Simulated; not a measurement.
# Real and imaginary parts of ε for BiTeI

BiTeI, trigonal, space group P3m1 (No. 156), a = 4.263 Å and c = 6.584 Å. The program computed the response with PBEsol, from independent transitions between the bands, on a mesh of 9 × 9 × 5 k-points with the bands interpolated in between, with Gaussian lines of 0.17 eV full width.

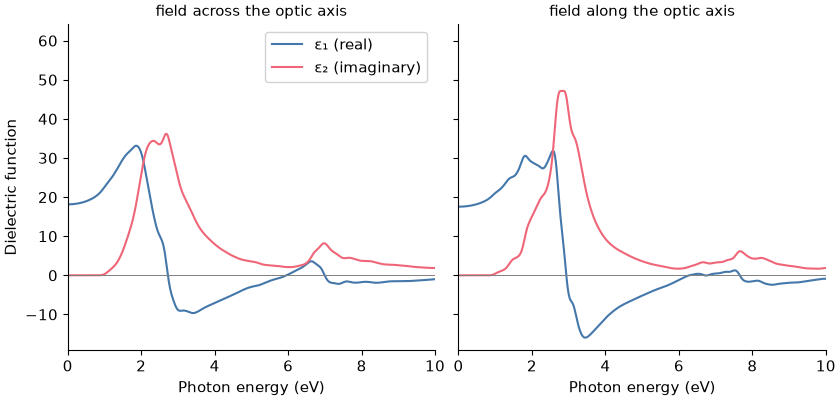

The curve of ε₁ starts from ε∞ = 18.14 with the field across the optic axis, which gives a refractive index of 4.26 for light well below the gap. ε₂ is largest at 2.7 eV, where it reaches 36.2, with a further clear peak at 7.0 eV. ε₁ first turns negative at 2.7 eV. With the field along the optic axis, ε₁ starts from 17.54 (an index of 4.19). ε₂ is largest at 2.9 eV, where it reaches 47.2, with a further clear peak at 7.7 eV. ε₁ first turns negative at 2.9 eV. The smallest vertical gap is 0.99 eV; what little ε₂ shows below it comes from the line width.

Local fields are left out. PBEsol as a rule gives too small a gap, while the missing spin–orbit coupling, sizeable for Bi, I and Te, as a rule widens it.

The run (SCF, optical response and bands, PBEsol, BiTeI, 3 atoms, k-mesh 6×6×4, cutoff 420 eV, dense mesh 9×9×5) took 54 s on 4 threads of Intel Xeon at 2.60GHz (Ice Lake), shared host.
